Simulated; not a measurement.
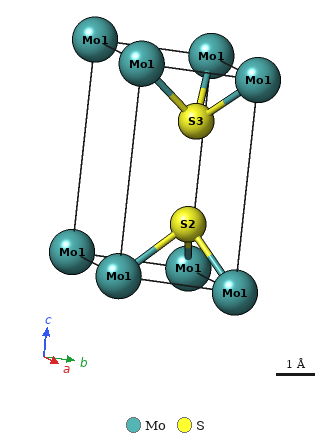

Figure 1. The structure (ball-and-stick view of the reduced cell, seen slightly off an axis; atoms are numbered from 1 in the order of the input). An atom can appear more than once, as a periodic image. Near neighbours in the periodic cell (some may lie outside the picture): Mo has 6 S at 2.35 to 2.39 Å; S has 3 Mo at 2.35 to 2.39 Å.

# Run report: MoS2, field-gradient calculation

MoS2 (3 atoms in the cell), computed with DFT, PBEsol, all-electron PAW with datasets made for the crystal, scalar-relativistic, no spin polarisation.

The structure derives from an entry of the Crystallography Open Database. It belongs to a series of runs on one base structure; here: equal xy, yz and zx shear strains of +1 %, crystal datasets. Figures and captions count atoms from 1; the log counts them from 0 in places.

What the program printed:
```
basis.fft_grid_basis auto: the FFT boxes are laid along the combinations [[1, -1, 0], [0, 1, -1], [0, 0, 1]] of the cell's own vectors, 3.163, 3.149 and 6.372 Å long. The dense box has 18×18×36 points. Along the cell's own vectors, as sized, it would have 40×40×36, 4.94 times as many. basis.fft_grid_basis: typed keeps the cell's own vectors: state it where this run's energies or levels are differenced outside the engine with another run's, or held beside a run that keeps those vectors.
hamiltonian.pseudopotentials.datasets: crystal makes datasets for this crystal and solves the spheres of its atoms anew in each pass: cutoff 300.0 eV, the density's 1200.0 eV; recipe f242df530bb7.33, for an error of 0.50 meV an atom under PBE, 1.5 meV for the cell; an energy difference from a run of another recipe may be off by several times the error for the cell, under r2SCAN by more, where some 0.1 meV an atom stays at smaller errors; S in spheres of 1.058 Å, 6 of its electrons in bands; Mo in spheres of 1.291 Å, 14 of its electrons in bands
band count auto-derived: 19 (N_el = 26.0; filled up to band 13; 17 by the electrons, moments and atoms)
Mo: output.efg is read without spin–orbit coupling, which moves field gradients at and beside such atoms by some per cent and up to a factor of two; PAW files take it under magnetization.noncollinear and magnetization.spin_orbit
Engine: dft, x86_64-unknown-linux-gnu
Pseudopotentials: kind: all_electron
Pseudopotential: Mo, paw, valence charge 14, recommended cutoff 300 eV (normal), crystal/all_electron/pbesol/scalar/gaussian/Mo, Koelling and Harmon's equation, gaussian nucleus
Pseudopotential: S, paw, valence charge 6, recommended cutoff 300 eV (normal), crystal/all_electron/pbesol/scalar/gaussian/S, Koelling and Harmon's equation, gaussian nucleus
Functional definition: PBEsol
  exchange = pbesol_x
  correlation = pbesol_c
Crystal: 3 atoms, lattice volume = 53.050 Å³
Basis set: ecut = 300 eV, 627 PW (Γ), FFT grids on a1−a2, a2−a3, a3, exchange–correlation on 36×36×72 points (8 copies of the dense FFT grid, shifted against one another)
Bands: 19, of which v1, the nominal top of the filled ones, is band 13 counted from 1 (12 counted from 0)
Symmetry: 1 space group operations
Space group: P1 (ITA 1), of the structure as read, at distance tolerance 3.8e-5 Å
k-points: 1099 of 2197 (time reversal used)
Non-local potential: Mo, projectors of the file, l = 0: 2, l = 1: 2, l = 2: 2
Non-local potential: S, projectors of the file, l = 0: 1, l = 1: 1, l = 2: 2
PAW form: soft (Blöchl's): semilocal exchange-correlation on the pseudo side does not see the compensation charge
PAW one-centre angular grid: Mo, 590 points (default); XC on its mesh's 1863 points in the sphere
PAW one-centre angular grid: S, 110 points (default); XC on its mesh's 1901 points in the sphere
Initial density: superposition of atomic densities (neutral atoms: chi_scale 0, normalization atom)
Initial wavefunctions: pseudopotential atomic-orbital guess
Functional: x = pbesol(κ = 0.804, μ = 0.12345679012345678), c = pbesol(β = 0.046)
iter 1 solved again at ethr=2.53e-2 eV; its pass at ethr=1.00e-1 eV (dr2=6.59e0 eV) is discarded
SCF iter   1: F=—  HF=-131814.620839 eV  |F-HF|=—  |Δ(HF+E_count)|=         —  Δρ=9.33e-2  dr2=6.69e0  ethr=2.53e-2  ⟨swp⟩=2.1  Hψ=110771  notcnv=0
preconditioner: auto → none  [insulator: Δε(μ)=0.786 eV  Ē_g=10.593 eV  σ=0.050 eV  W_gap=1.00  n_scr=16 (ndim 8)  ℏωp=21.6 eV  f_vac=0.004  D(μ)=0.00/eV (n_scr^D=0)  ε∞_Penn≈5.2]
SCF iter   2: F=—  HF=-131815.479638 eV  |F-HF|=—  |Δ(HF+E_count)|=   8.59e-1  Δρ=1.19e-1  dr2=1.85e1  ethr=2.53e-2  ⟨swp⟩=3.9  Hψ=60780  notcnv=0  defer=8  recentre
SCF iter   3: F=—  HF=-131813.565537 eV  |F-HF|=—  |Δ(HF+E_count)|=    1.91e0  Δρ=4.94e-2  dr2=2.24e0  ethr=2.53e-2  ⟨swp⟩=3.9  Hψ=54276  notcnv=0  defer=23
iter 4 solved again at ethr=7.50e-5 eV; its pass at ethr=8.61e-3 eV (dr2=1.95e-2 eV) is discarded
SCF iter   4: F=—  HF=-131813.202923 eV  |F-HF|=—  |Δ(HF+E_count)|=   3.63e-1  Δρ=9.01e-3  dr2=2.07e-2  ethr=7.50e-5  ⟨swp⟩=3.7  Hψ=101214  notcnv=0  defer=472
SCF iter   5: F=—  HF=-131813.202881 eV  |F-HF|=—  |Δ(HF+E_count)|=   4.25e-5  Δρ=4.42e-3  dr2=1.79e-2  ethr=7.50e-5  ⟨swp⟩=3.2  Hψ=43612  notcnv=0  defer=207
SCF iter   6: F=—  HF=-131813.201068 eV  |F-HF|=—  |Δ(HF+E_count)|=   1.81e-3  Δρ=3.57e-4  dr2=6.29e-5  ethr=6.88e-5  ⟨swp⟩=2.9  Hψ=42453  notcnv=0  defer=137
SCF iter   7: F=—  HF=-131813.201087 eV  |F-HF|=—  |Δ(HF+E_count)|=   1.85e-5  Δρ=1.75e-4  dr2=1.98e-5  ethr=2.42e-7  ⟨swp⟩=3.5  Hψ=52837  notcnv=0  defer=56
SCF iter   8: F=—  HF=-131813.201086 eV  |F-HF|=—  |Δ(HF+E_count)|=   1.20e-6  Δρ=4.52e-5  dr2=2.05e-6  ethr=7.60e-8  ⟨swp⟩=3.0  Hψ=41413  notcnv=0  defer=21
SCF iter   9: F=—  HF=-131813.201086 eV  |F-HF|=—  |Δ(HF+E_count)|=   1.61e-7  Δρ=4.18e-5  dr2=3.77e-6  ethr=7.88e-9  ⟨swp⟩=3.0  Hψ=43983  notcnv=0  defer=14
SCF iter  10: F=-131813.201085 eV  HF=-131813.201085 eV  |F-HF|=7.84e-8  |Δ(HF+E_count)|=   7.58e-7  Δρ=8.86e-6  dr2=8.74e-8  ethr=7.88e-9  ⟨swp⟩=3.0  Hψ=38232  notcnv=0  defer=2
SCF 1 converged in 10 iterations: F = -131813.201083 eV  dr2 = 8.74e-8
  Residual-converged pass: ⟨swp⟩=4.0  Hψ=56354  notcnv=0  max |occ|·‖R‖ = 6.2e-6 eV (tolerance 6.5e-6 eV)  dr2=8.28e-8  dr2_onsite=3.56e-8  max |Δocc| = 8.7e-10
  greatest PAW one-centre occupation: 0.996 electrons in one spin orbital (limit 2), on the Mo atom at site 0 (counted from 0), in its partial waves of l = 0
```

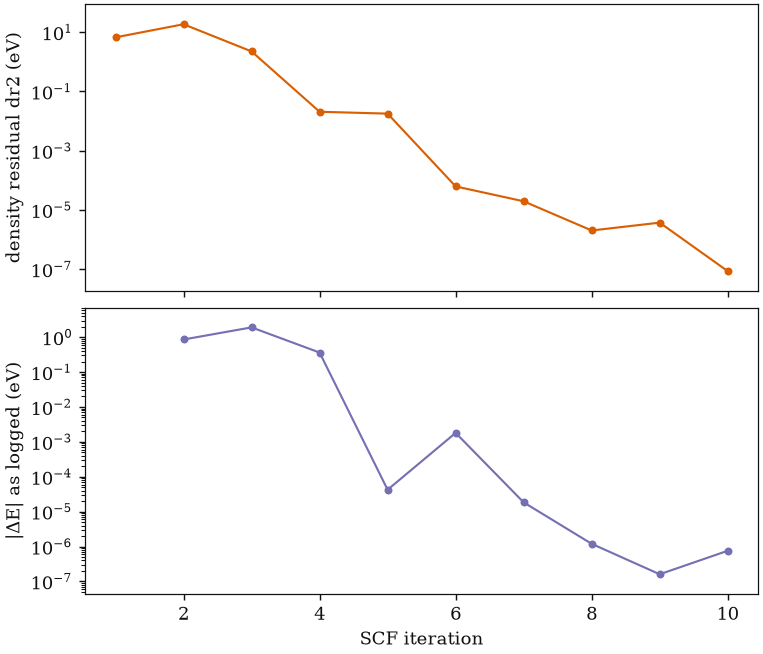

Figure 2. Convergence of the self-consistent field: density residual dr2 and size of the energy change against the SCF iteration. The residual comes down, with one marked jump up, by a factor of about 3, at step 2.

```
SCF converged after 10 iterations
Free energy (F): -131813.201083 eV
Harris-Foulkes:  -131813.201083 eV  (|F-HF|=7.84e-8)
Internal energy: -131813.201075 eV  (E = F + TS)
E sigma→0 (E₀):  -131813.201079 eV
Entropy (-TS):   -0.000008 eV (-0.003 meV/atom)
Past the cutoff: the bands carry plane waves up to 1.75 times it, of which those up to 1.5 times it add -0.000182 eV an atom, each by itself; the spheres take 0.000117 eV an atom off the energy for waves past 1.75 times it
By the cutoff:   a pressure is off by up to 0.005 GPa (1.2 times the spheres' own share and the shells' term, over an atom's volume, and 0.004 GPa: a bound that held against runs at twice the plane waves)
Past the cutoffs: a stress includes 0.0007 GPa for waves and charges beyond them, in addition to the slope of what the spheres take
In the spheres:  the bands' charges fall short by 3.2e-7 e at most (sound up to 1e-3)
Fermi energy:    12.794405 eV
--- Per-component energies (eV) ---
  E_band       = -121.926279
  E_kinetic    = 477.736267
  E_local      = -1744.662535  (includes V_loc(G=0)·N_el)
  E_nonlocal   = 101.087003
  E_hartree    = 826.625708
  E_xc         = -241.998465
  E_vxc        = -314.355019  (∫ρ·V_xc dr)
  E_paw        = -132441.566681  (= ΣΔE_a)
  E_vpaw       = -3103.677315  (= ΣTr[D̂ρ^β])
  E_ewald      = -1599.103064
  E_smearing   = -0.000008  (= −TS)
  E_closure    = 2808.680692  (closes the sum)
  Σ components = -131813.201083   (vs F -131813.201083, Δ=0.00e0)
  The terms above E_closure are by the made datasets' own strengths, without shells solved beside the bands.
--- Forces (eV/Å), atoms counted from 1 ---
  atom   1  Mo     0.08155887    -0.00178668    -0.01136739
  atom   2  S     -0.20060266    -0.15971927     1.02403712
  atom   3  S      0.11904631     0.16150552    -1.01261750
  max |Σ_I F_I| component: 5.22e-5 eV/Å
--- Stress (GPa, compression-positive) ---
        1.733011      -0.894294      -1.537412
       -0.894294       1.776339      -1.521627
       -1.537412      -1.521627       9.408891
  P = ⅓ Tr σ = 4.3061 GPa (43.061 kbar)
--- PAW observables at the nuclei: V_zz in 10²¹ V/m², potentials from the cell's mean, atoms counted from 1 ---
  atom   1  Mo V_zz =    -9.215421   η = 0.1305   by run symmetry: allowed
            electrostatic potential = -6349.604878 V   contact ρ = 594355.262458 e/Å³
  atom   2  S  V_zz =    -6.401718   η = 0.0525   by run symmetry: allowed
            electrostatic potential = -1635.228965 V   contact ρ = 19721.656369 e/Å³
  atom   3  S  V_zz =    -6.251110   η = 0.0432   by run symmetry: allowed
            electrostatic potential = -1635.224515 V   contact ρ = 19721.697633 e/Å³
--- Band table (eV; the first three rows and the last of 1099) ---
  k-point 0: bands = ["-49.1033", "-23.3102", "-23.0912", "-23.0767", "-2.8666", "-1.0032", "5.2284", "8.5718", "8.6893", "9.8243", "9.8594", "11.1927", "11.3060", "14.3526", "14.4373", "14.8925", "14.9862"]
  k-point 1: bands = ["-49.1009", "-23.3053", "-23.1107", "-23.0876", "-2.7722", "-0.9793", "5.3345", "8.4313", "8.7385", "9.5329", "9.6963", "11.1759", "11.4415", "14.3111", "14.5535", "14.6371", "14.8400"]
  k-point 2: bands = ["-49.0941", "-23.2916", "-23.1773", "-23.1047", "-2.5013", "-0.9103", "5.6126", "7.9931", "8.9018", "9.0216", "9.3409", "11.0901", "11.4114", "14.0277", "14.3909", "14.5688", "14.9869"]
  k-point 1098: bands = ["-49.0624", "-23.4985", "-23.2259", "-23.1688", "-0.8986", "-0.5306", "5.5222", "6.7516", "7.2033", "8.1941", "10.0788", "10.5756", "10.8141", "13.8838", "14.3575", "15.8249", "16.0776"]
```

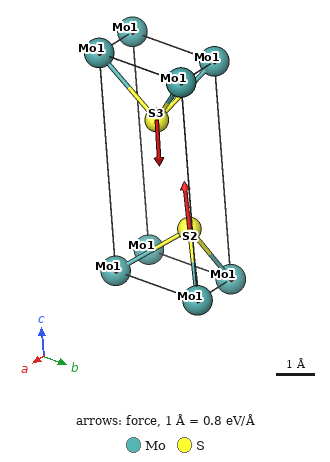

Figure 3. Forces on the atoms as red arrows (ball-and-stick view of the reduced cell, seen slightly off an axis; atoms are numbered from 1 in the order of the input). The largest act on S2 (1.06 eV/Å); S3 (1.03 eV/Å). The geometry is not a stationary point of this energy.

The run was set up as follows.

The input:
```yaml
crystal:
  lattice:
    - [1.6166824051, 0.9516038085, 6.1358029001]
    - [-1.5463183085, 0.9357888049, 6.1199878965]
    - [0.0214858534, -1.7955426634, 6.1141992034]
  atoms:
    - { symbol: Mo, position: [0.0, 0.0, 0.0] }
    - { symbol: S, position: [0.7484, 0.7484, 0.7484] }
    - { symbol: S, position: [0.5849, 0.5849, 0.5849] }
kpoints:
  mp_grid: { grid: [13, 13, 13] }
scf:
  occupations: { method: fermi_dirac, width: 0.05 }
hamiltonian:
  xc: pbesol
  pseudopotentials: { kind: all_electron, datasets: crystal }
output:
  forces: true
  stress: true
  eigenvalues: true
  efg: { contact_densities: true }
```

Command:
```bash
dft run input.yaml --threads 1 --pin off --max-ram 6144MiB --backend cpu --events-out ev --progress --plain --runs-dir out
```

Summary:

```tsv
quantity	value
outcome	converged
space group (tolerance 0.01 Å)	P1 (1)
electrons in bands (core shells apart)	26
free energy	−131813.2011 eV
Fermi energy	12.794 eV
pressure	4.31 GPa
field gradient V_zz (10²¹ V/m²)	Mo −9.22, S −6.40, S −6.25
largest force (length of the vector)	1.056 eV/Å
hardware	1 thread of Intel Xeon (Sapphire Rapids), 64 GiB of memory available, shared host
wall time	4.9 min
peak memory	4.7 GiB
```

Notes:

Warnings of the run: the field gradients leave out spin–orbit coupling.
